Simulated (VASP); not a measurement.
# Electron bands of Ca₂Ru₂O₇

Ca₂Ru₂O₇ (space group Fd3̄m, No. 227); a = 10.180 Å. The plot shows bands calculated in VASP with the r²SCAN functional (4 × 4 × 4 k-points). Dots are the computed points. Zero is the Fermi level.

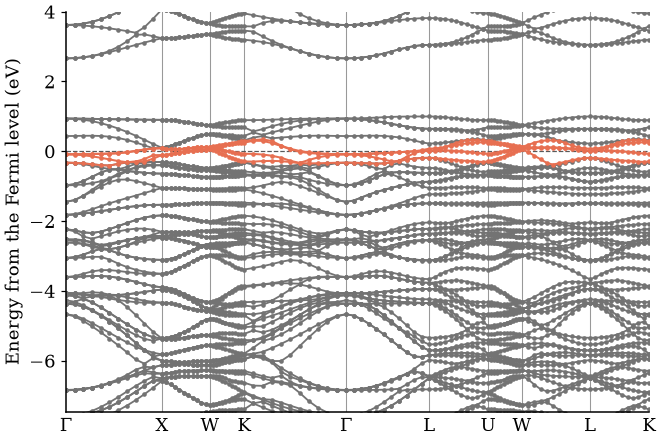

There is no gap: four bands pass through the Fermi level on the path. The lowest of them runs from −0.41 eV between Γ and X (about 45 % of the way from Γ) to 0.05 eV at W. Another, higher up, runs from −0.34 eV between Γ and K (about 45 % of the way from Γ) to 0.10 eV between W and L (about 45 % of the way from W). Spin–orbit coupling isn't included.

Cost of the run (VASP, SCF and bands, r2SCAN, Ca2Ru2O7, 22 atoms, k-mesh 4×4×4, cutoff 520 eV): 22 min of wall time on 8 MPI ranks of Intel Xeon 6975P-C (Granite Rapids), shared host.
